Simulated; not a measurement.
# Heat capacity of Ta from its phonons

Ta in the cubic space group Im3̄m, a = 3.253 Å. The phonons behind the curve were computed with LDA by linear response on a 4 × 4 × 4 mesh of wavevectors (a plane-wave cutoff of 420 eV and 24 × 24 × 24 k-points), at the computed lattice constants.

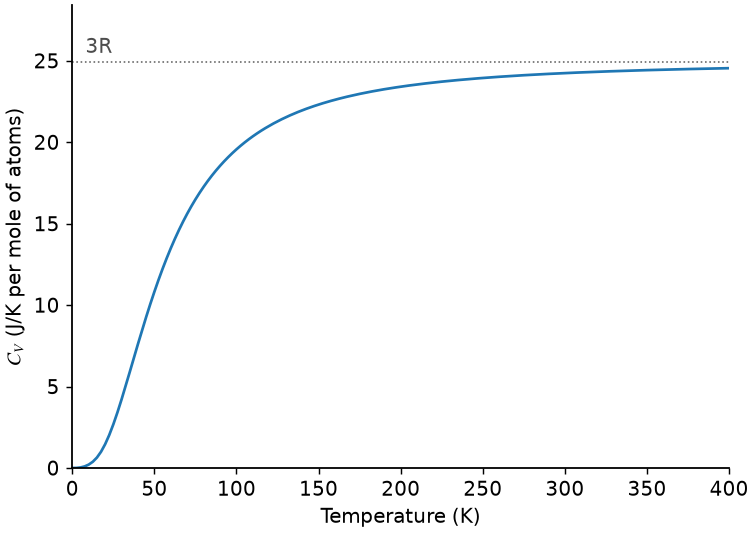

At 300 K the heat capacity is 24.2 J/K per mole of atoms, 97 % of the classical 3R = 24.9. Half of 3R is reached at 56 K and 90 % at 154 K. The highest phonon frequency is 171 cm⁻¹, which corresponds to 246 K: far below that temperature the stiffest modes are hardly excited. All of this is harmonic, at constant volume.

The run (DFPT phonons, LDA, Ta, 1 atom, k-mesh 24×24×24, cutoff 420 eV, q-mesh 4×4×4) took 10 min on 4 threads of Arm Neoverse N1, shared host.
